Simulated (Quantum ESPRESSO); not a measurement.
# Atoms in Sn₂Ir

Sn₂Ir, cubic, space group Fm3̄m (No. 225), with a = 6.306 Å. This is the relaxed structure, by LDA in Quantum ESPRESSO.

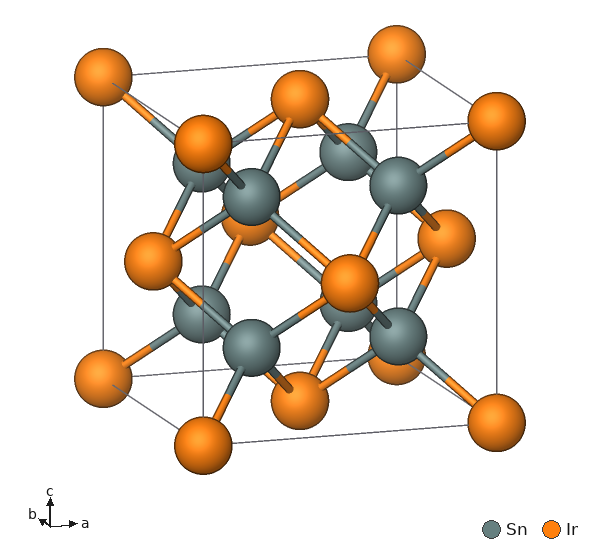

The picture shows more atoms than one cell owns: a corner is shared by eight cells, an edge by four and a face by two. That gives:

```
element        place  drawn  share of each  atoms
     Sn       inside      8              1      8
     Ir  at a corner      8            1/8      1
     Ir    on a face      6            1/2      3
```

So the cell holds 8 Sn and 4 Ir, which is four formula units of Sn₂Ir.

Its volume is 250.72 Å³ and the atoms in it weigh 1718.55 u, so the density is 1718.55 × 1.6605 / 250.72 = 11.38 g/cm³.

The run (Quantum ESPRESSO's pw.x, cell relaxation, LDA, Sn2Ir, 3 atoms, k-mesh 8×8×8, cutoff 979.6 eV) took 84 s on 4 MPI ranks of Arm Neoverse V1, shared host.

[This study's Quantum ESPRESSO runs used version 7.5.]
